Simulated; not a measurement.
# Lattice thermal conductivity of MoTe₂ from first principles

MoTe₂ in the hexagonal space group P6₃/mmc, a = 3.557 Å and c = 15.342 Å. PBE force constants from the program, at the computed lattice constants; third-order terms from a 4 × 4 × 1 supercell, between atoms up to 5.2 Å apart, 17 × 17 × 3 phonon wavevectors.

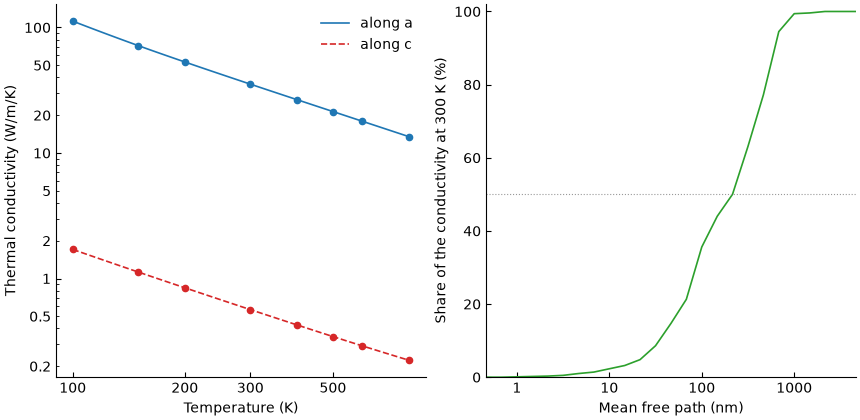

At 300 K the lattice conducts 35 W/m/K along a and 0.57 W/m/K along c. From 300 K up the conductivity along a falls as T to the power −0.98, close to the 1/T that scattering between three phonons gives. In the relaxation-time approximation half of the heat at 300 K is carried by phonons with mean free paths under 220 nm. A film or grain of 200 nm would therefore conduct clearly worse than the bulk. Steps at the longest paths come from the finite mesh of wavevectors. Three-phonon scattering and scattering by natural isotopes are included, solved beyond the relaxation-time approximation. Four-phonon processes, which would lower the values, aren't included, nor are surfaces and defects, which limit real samples at low temperature.

Its layers are held together partly by dispersion forces, which PBE leaves out, so spacings and soft modes between them are uncertain. Along one cell axis the force constants reach over a single cell, so the dispersion in that direction is only rough.

Measured cost: 17 min on 1 × NVIDIA GB200 with 18 threads of Arm Neoverse V2, shared host (finite-displacement phonons and thermal conductivity, PBE, Te2Mo, 6 atoms in the unit cell, k-mesh 8×8×2, cutoff 420 eV, supercell 4×4×1, third-order supercell 4×4×1, dense mesh 17×17×3).
